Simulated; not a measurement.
## Run report: Au, geometry relaxation

The run: geometry relaxation of Au (Fm-3m, 1 atom in the cell). Method and program: DFT PBE, scalar-relativistic, plane waves, PAW, no spin polarisation.

The structure was made by swapping elements on the sites of another compound; it need not be a known phase. It belongs to a series of runs on one base structure; here: Pt -> Au on all its sites, cell and atoms relaxed. Figures and captions count atoms from 1; the log counts them from 0 in places.

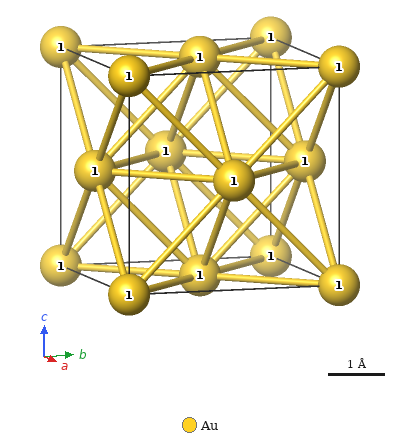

Fig. 1: The input geometry (ball-and-stick view of the cell 4 times as large as that of the calculation, set on its symmetry axes, seen slightly off an axis; atoms are numbered from 1 in the order of the input). Near neighbours in the crystal (not all of them lie inside the picture): Au has 12 Au at 2.81 Å.

## Input
```yaml
crystal:
  lattice:
    - [0.0, 1.9850550533, 1.9850550533]
    - [1.9850550533, 0.0, 1.9850550533]
    - [1.9850550533, 1.9850550533, 0.0]
  atoms:
    - { symbol: Au, position: [0.0, 0.0, 0.0] }
basis:
  ecutwfc: 420
kpoints:
  mp_grid: { grid: [8, 8, 8] }
hamiltonian:
  xc: pbe
scf:
  occupations: { method: gaussian, width: 0.1 }
output:
  forces: true
  stress: true
  eigenvalues: true
relax:
  adjacent_minimum: "off"
  f_tol: 0.05
  max_steps: 60
  cell: { stress_tol: 0.5 }
```

Run on 1 thread of Intel Xeon @ 2.70GHz, 189 GiB of memory available, shared host.

Run as:
```bash
dft run input.yaml --threads 1 --pin off --max-ram 2560MiB --backend cpu --events-out ev --progress --plain --runs-dir out
```

## The program's output
```
Engine: dft, x86_64-unknown-linux-gnu
Pseudopotentials: kind: paw
Pseudopotential: Au, paw, valence charge 19, recommended cutoff 420 eV (normal), Au.paw
Functional definition: PBE
  parameter kappa = 0.804
  parameter beta = 0.06672455060314922
  exchange = pbe_x(kappa = kappa, mu = beta*pi^2/3)
  correlation = pbe_c(beta = beta)
Crystal: 1 atoms, lattice volume = 15.644 Å³
Basis set: ecut = 420 eV, 331 PW (Γ), exchange–correlation on 40×40×40 points (8 copies of the dense FFT grid, shifted against one another)
Bands: 14, of which v1, the nominal top of the filled ones, is band 10 counted from 1 (9 counted from 0)
Symmetry: 48 space group operations
Space group: Fm-3m (ITA 225), of the structure as read, at distance tolerance 2.5e-5 Å
k-points: 29 of 512
Non-local potential: Au, projectors of the file, l = 0: 3, l = 1: 2, l = 2: 2, l = 3: 1
PAW form: soft (Blöchl's): semilocal exchange-correlation on the pseudo side does not see the compensation charge
PAW one-centre angular grid: Au, 590 points (default); XC on 64 Gauss nodes
Initial density: superposition of atomic densities (neutral atoms: chi_scale 0, normalization atom), corrected by the library's trained network
Initial wavefunctions: pseudopotential atomic-orbital guess
Functional: x = pbe(κ = 0.804, μ = 0.2195149727645171), c = pbe(β = 0.06672455060314922)
SCF iter   1: F=—  HF=-13149.098875 eV  |F-HF|=—  |Δ(HF+E_count)|=         —  Δρ=1.96e-3  dr2=2.43e-4  ethr=1.77e-3  ⟨swp⟩=4.8  Hψ=2050  notcnv=0
preconditioner: auto → none  [insulator: Δε(μ)=0.254 eV  Ē_g=17.003 eV  σ=0.100 eV  W_gap=0.85  n_scr=8 (ndim 8)  ℏωp=31.1 eV  f_vac=0.000  D(μ)=0.64/eV (n_scr^D=0)  ε∞_Penn≈4.4]
SCF iter   2: F=—  HF=-13149.099179 eV  |F-HF|=—  |Δ(HF+E_count)|=   3.04e-4  Δρ=9.22e-4  dr2=2.15e-5  ethr=1.28e-6  ⟨swp⟩=2.2  Hψ=821  notcnv=0
SCF iter   3: F=—  HF=-13149.099238 eV  |F-HF|=—  |Δ(HF+E_count)|=   5.96e-5  Δρ=4.59e-4  dr2=5.56e-6  ethr=1.13e-7  ⟨swp⟩=2.0  Hψ=567  notcnv=0
iter 4 did not close the SCF: its close was put off for the readings that it lacked (scf_convergence_deferred on its scf_iter line)
SCF iter   4: F=-13149.099262 eV  HF=-13149.099262 eV  |F-HF|=1.96e-8  |Δ(HF+E_count)|=   2.41e-5  Δρ=2.25e-5  dr2=2.91e-8  ethr=2.93e-8  ⟨swp⟩=2.0  Hψ=556  notcnv=0
iter 5 did not close the SCF: its close was put off for the readings that it lacked (scf_convergence_deferred on its scf_iter line)
SCF iter   5: F=-13149.099262 eV  HF=-13149.099262 eV  |F-HF|=8.04e-10  |Δ(HF+E_count)|=   3.19e-8  Δρ=3.80e-6  dr2=4.47e-10  ethr=1.53e-10  ⟨swp⟩=2.2  Hψ=617  notcnv=0
SCF iter   6: F=-13149.099262 eV  HF=-13149.099262 eV  |F-HF|=1.82e-12  |Δ(HF+E_count)|=  9.06e-10  Δρ=2.77e-7  dr2=5.77e-12  ethr=2.35e-12  ⟨swp⟩=2.0  Hψ=1266  notcnv=0
SCF 1 converged in 6 iterations: F = -13149.099262 eV  dr2 = 5.77e-12
  greatest PAW one-centre occupation: 1.000 electrons in one spin orbital (limit 2), on the Au atom at site 0 (counted from 0), in its partial waves of l = 0
relax step   1: F+E_penalty+E_count = -13149.09926231 eV  Δ(F+E_penalty+E_count) = +0.000e0 eV  max|allowed force component| = 0.000e0 eV/Å  Δτ_max = 0.0000 Å  P = +30.439 GPa  Ω = 15.644 Å³  (6 SCF iters, dr2 threshold 1.00e-7 eV, accepted)
Crystal: 1 atoms, lattice volume = 18.045 Å³
Basis set: ecut = 420 eV, 339 PW (Γ), exchange–correlation on 40×40×40 points (8 copies of the dense FFT grid, shifted against one another)
Initial density: handed on by an earlier stage of this run
Initial wavefunctions: those handed on with the density
iter 1 solved again at ethr=6.64e-5 eV; its pass at ethr=3.10e-3 eV (dr2=1.26e-2 eV) is discarded
SCF iter   1: F=—  HF=-13149.297654 eV  |F-HF|=—  |Δ(HF+E_count)|=         —  Δρ=8.52e-3  dr2=1.32e-2  ethr=6.64e-5  ⟨swp⟩=1.0  Hψ=2823  notcnv=0
preconditioner: auto → none  [insulator: Δε(μ)=0.285 eV  Ē_g=15.536 eV  σ=0.100 eV  W_gap=0.85  n_scr=8 (ndim 8)  ℏωp=29.0 eV  f_vac=0.000  D(μ)=0.62/eV (n_scr^D=0)  ε∞_Penn≈4.5]
SCF iter   2: F=—  HF=-13149.294528 eV  |F-HF|=—  |Δ(HF+E_count)|=   3.13e-3  Δρ=4.08e-3  dr2=1.21e-3  ethr=6.64e-5  ⟨swp⟩=2.0  Hψ=543  notcnv=0
SCF iter   3: F=—  HF=-13149.294278 eV  |F-HF|=—  |Δ(HF+E_count)|=   2.50e-4  Δρ=1.60e-3  dr2=2.37e-4  ethr=6.35e-6  ⟨swp⟩=2.9  Hψ=716  notcnv=0
SCF iter   4: F=—  HF=-13149.294268 eV  |F-HF|=—  |Δ(HF+E_count)|=   1.06e-5  Δρ=7.01e-4  dr2=4.32e-5  ethr=1.25e-6  ⟨swp⟩=1.0  Hψ=406  notcnv=0
SCF iter   5: F=—  HF=-13149.294251 eV  |F-HF|=—  |Δ(HF+E_count)|=   1.68e-5  Δρ=1.50e-4  dr2=1.91e-6  ethr=2.27e-7  ⟨swp⟩=1.2  Hψ=436  notcnv=0
SCF iter   6: F=-13149.294251 eV  HF=-13149.294251 eV  |F-HF|=1.10e-9  |Δ(HF+E_count)|=   5.05e-8  Δρ=1.66e-5  dr2=2.02e-8  ethr=5.26e-10  ⟨swp⟩=2.4  Hψ=1445  notcnv=0
SCF 2 converged in 6 iterations: F = -13149.294251 eV  dr2 = 2.02e-8
relax step   2: F+E_penalty+E_count = -13149.29425089 eV  Δ(F+E_penalty+E_count) = -1.950e-1 eV  max|allowed force component| = 0.000e0 eV/Å  Δτ_max = 0.0000 Å  P = +0.164 GPa  Ω = 18.045 Å³  energy of the carried Pulay correction = -1.049e-3 eV  (6 SCF iters, dr2 threshold 1.00e-7 eV, accepted)
Initial wavefunctions: pseudopotential atomic-orbital guess (no wavefunctions were taken with the density)
iter 1 solved again at ethr=7.05e-8 eV; its pass at ethr=3.10e-3 eV (dr2=1.34e-5 eV) is discarded
SCF iter   1: F=—  HF=-13149.293210 eV  |F-HF|=—  |Δ(HF+E_count)|=         —  Δρ=1.73e-3  dr2=1.36e-5  ethr=7.05e-8  ⟨swp⟩=3.1  Hψ=3090  notcnv=0
preconditioner: auto → none  [insulator: Δε(μ)=0.275 eV  Ē_g=15.480 eV  σ=0.100 eV  W_gap=0.85  n_scr=8 (ndim 8)  ℏωp=29.0 eV  f_vac=0.000  D(μ)=0.62/eV (n_scr^D=0)  ε∞_Penn≈4.5]
SCF iter   2: F=—  HF=-13149.294584 eV  |F-HF|=—  |Δ(HF+E_count)|=   1.37e-3  Δρ=8.63e-4  dr2=3.24e-6  ethr=7.05e-8  ⟨swp⟩=1.4  Hψ=417  notcnv=0
SCF iter   3: F=—  HF=-13149.295037 eV  |F-HF|=—  |Δ(HF+E_count)|=   4.53e-4  Δρ=3.21e-5  dr2=8.45e-8  ethr=1.71e-8  ⟨swp⟩=2.5  Hψ=642  notcnv=0
SCF iter   4: F=—  HF=-13149.295027 eV  |F-HF|=—  |Δ(HF+E_count)|=   9.93e-6  Δρ=9.49e-6  dr2=7.24e-9  ethr=4.45e-10  ⟨swp⟩=2.2  Hψ=596  notcnv=0
SCF iter   5: F=-13149.295027 eV  HF=-13149.295027 eV  |F-HF|=1.24e-9  |Δ(HF+E_count)|=   2.66e-8  Δρ=1.88e-6  dr2=1.71e-10  ethr=5.26e-12  ⟨swp⟩=4.6  Hψ=1411  notcnv=0
SCF 3 converged in 5 iterations: F = -13149.295027 eV  dr2 = 1.71e-10
relax step   3: F+E_penalty+E_count = -13149.29502694 eV  Δ(F+E_penalty+E_count) = -7.761e-4 eV  max|allowed force component| = 0.000e0 eV/Å  Δτ_max = 0.0000 Å  P = +0.157 GPa  Ω = 18.045 Å³  stress off target by 1.57e-1 GPa  SCF on the basis re-selected at this cell (its energy is not comparable with the rows above)  (5 SCF iters)
```

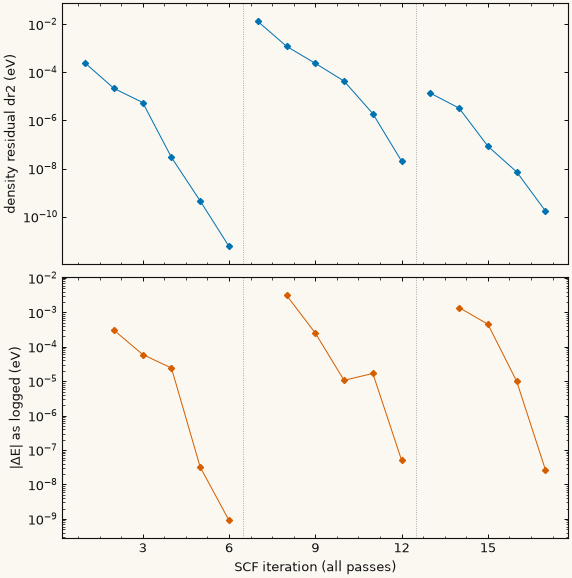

Fig. 2: Convergence of the self-consistent field: density residual dr2 and size of the energy change against the SCF iteration. The dotted lines part the SCF passes of the relaxation: geometry steps, rejected trials and re-solves on a re-selected basis. The passes take 6, 6 and 5 iterations.

```
basis re-selected at this cell: Δ(F+E_penalty+E_count) = -7.761e-4 eV, ΔP = -0.008 GPa vs the last step (what re-selecting the basis moved, of the pressure what is left beyond the Pulay correction that the steps carried, after the strain that the cell walked since its last selection, with what the two solves' SCF thresholds leave and, on support functions, any second-order correction that the steps lacked; it is no measure of the basis error at this ecutwfc). This SCF's stress stands 1.57e-1 GPa from its target on what of the cell is left free (relax.cell.stress_tol is 5.00e-1 GPa) and its largest allowed force component is 0.00e0 eV/Å (relax.f_tol is 5.00e-2 eV/Å): within both
SCF converged after 5 iterations
Free energy (F): -13149.295027 eV
Harris-Foulkes:  -13149.295027 eV  (|F-HF|=1.24e-9)
Internal energy: -13149.291927 eV  (E = F + TS)
E sigma→0 (E₀):  -13149.293477 eV
Entropy (-TS):   -0.003100 eV (-3.100 meV/atom)
Fermi energy:    19.013377 eV
--- Per-component energies (eV) ---
  E_band       = -231.230132
  E_kinetic    = 604.156367
  E_local      = -1789.320901  (includes V_loc(G=0)·N_el)
  E_nonlocal   = 74.417134
  E_hartree    = 757.957484
  E_xc         = -227.639197
  E_vxc        = -274.724890  (∫ρ·V_xc dr)
  E_paw        = -9706.790868  (= ΣΔE_a)
  E_vpaw       = -361.674687  (= ΣTr[D̂ρ^β])
  E_aug_tail   = 0.001378  (compensation charges beyond the density's cutoff)
  E_ewald      = -2862.073325
  E_smearing   = -0.003100  (= −TS)
  E_closure    = 0.000000  (closes the sum)
  Σ components = -13149.295027   (vs F -13149.295027, Δ=0.00e0)
--- Forces (eV/Å), atoms counted from 1 ---
  atom   1  Au    -0.00000000    -0.00000000     0.00000000
  max |Σ_I F_I| component: 2.57e-32 eV/Å
--- Stress (GPa, compression-positive) ---
        0.156528      -0.000000      -0.000000
       -0.000000       0.156528       0.000000
       -0.000000       0.000000       0.156528
  P = ⅓ Tr σ = 0.1565 GPa (1.565 kbar)
--- Band table (eV; the first three rows and the last of 29) ---
  k-point 0: bands = ["-86.1293", "-37.4983", "-37.4983", "-37.4983", "9.8270", "14.7162", "14.7162", "14.7162", "16.0912", "16.0912", "33.6406", "37.3147", "37.3147", "37.3147"]
  k-point 1: bands = ["-86.1280", "-37.5240", "-37.5023", "-37.5023", "10.3335", "14.5815", "14.8669", "14.8669", "16.0404", "16.0404", "33.9240", "34.8469", "37.8318", "37.8318"]
  k-point 2: bands = ["-86.1250", "-37.5856", "-37.5118", "-37.5118", "11.5512", "14.6116", "14.9725", "14.9725", "16.2467", "16.2467", "29.9025", "34.5840", "38.3644", "38.3644"]
  k-point 28: bands = ["-86.1177", "-37.6151", "-37.6151", "-37.5667", "13.5748", "14.3041", "14.3041", "15.9684", "17.4753", "23.5348", "25.2254", "25.2254", "28.1860", "41.1716"]
--- Relaxed structure (2 steps of the walk, 2 accepted, 1 SCFs on fresh bases) ---
  F+E_penalty+E_count = -13149.29502694 eV   max|allowed force component| = 0.000e0 eV/Å   (the final SCF, on the basis selected at the relaxed cell)
  cell:  # Å, volume = 18.0453 Å³
    - [-9.999667614557595e-34, 2.081826487148375, 2.081826487148375]
    - [2.081826487148375, -6.496599341941877e-34, 2.081826487148375]
    - [2.081826487148375, 2.081826487148375, -4.012605475905277e-34]
  atoms:
    - { symbol: Au, position: [0.0, 0.0, 0.0] }
```

## Trajectory as extended XYZ (Å, eV, eV/Å), 3 frames, from step=1 to step=3
```
1
Lattice="0.0000 1.9851 1.9851 1.9851 0.0000 1.9851 1.9851 1.9851 0.0000" Properties=species:S:1:pos:R:3:forces:R:3 step=1 energy=-13149.09926 pressure_GPa=30.44
Au    0.0000    0.0000    0.0000    0.0000   0.0000   0.0000
1
Lattice="0.0000 2.0818 2.0818 2.0818 0.0000 2.0818 2.0818 2.0818 0.0000" Properties=species:S:1:pos:R:3:forces:R:3 step=2 energy=-13149.29425 pressure_GPa=0.16
Au    0.0000    0.0000    0.0000    0.0000   0.0000   0.0000
1
Lattice="0.0000 2.0818 2.0818 2.0818 0.0000 2.0818 2.0818 2.0818 0.0000" Properties=species:S:1:pos:R:3:forces:R:3 step=3 energy=-13149.29503 pressure_GPa=0.16
Au    0.0000    0.0000    0.0000    0.0000   0.0000   0.0000
```

## Results in brief

| quantity | value |
| --- | --- |
| outcome | converged |
| space group (tolerance 0.01 Å) | Fm-3m (225) |
| electrons treated | 19 |
| free energy | −13149.2950 eV |
| Fermi energy | 19.013 eV |
| gap on the k-point mesh | none (metallic) |
| pressure | 0.16 GPa |
| final volume | 18.05 Å³ |
| largest force (length of the vector) at the end | under 0.001 eV/Å |
| final cell | a = 2.944 Å, b = 2.944 Å, c = 2.944 Å, α = 60.00°, β = 60.00°, γ = 60.00° |
| wall time | 2 s |
| peak memory | 0.3 GiB |

## Notes

Spin–orbit coupling is left out, which matters for Au.
